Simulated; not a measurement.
# Magnetic order in a calculation of CoTe₂

Mattagamite (CoTe₂) (space group Pnnm, No. 58). Collinear spins, PBEsol+U. Red arrows stand for moments up, blue ones for moments down; the arrows' direction in space is only a way to draw them. Other atoms are drawn small. Thin lines mark a cell that repeats in the calculation.

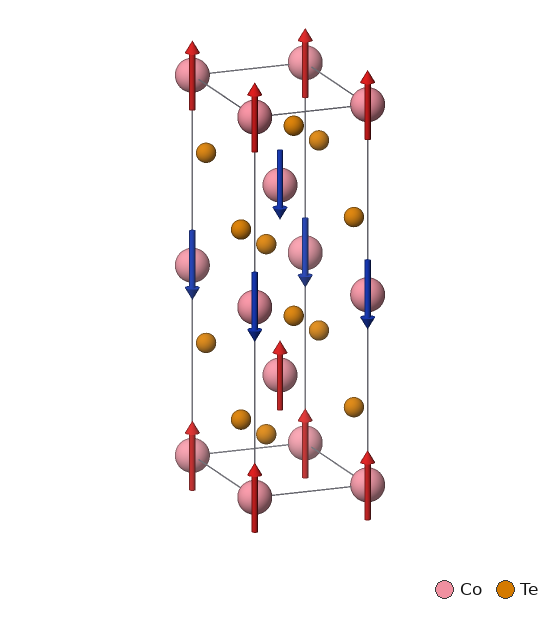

The Co atoms carry 1.19 μB each, as the program attributes them to the atoms. Counted once each, as many moments point up as down, so the order is antiferromagnetic; the picture shows some atoms more than once. Seen from any one Co atom, both Co at 3.88 Å are parallel; of the 8 Co at 4.55 Å, 4 are parallel and 4 antiparallel; both Co at 5.30 Å are parallel. Whether this order is the lowest in energy takes runs of other orders to tell.

The run (SCF, PBEsol+U, spin-polarised, CoTe2, 12 atoms, k-mesh 4×2×6, cutoff 420 eV) took 22 s on 8 threads of Intel Xeon at 2.70GHz, shared host.
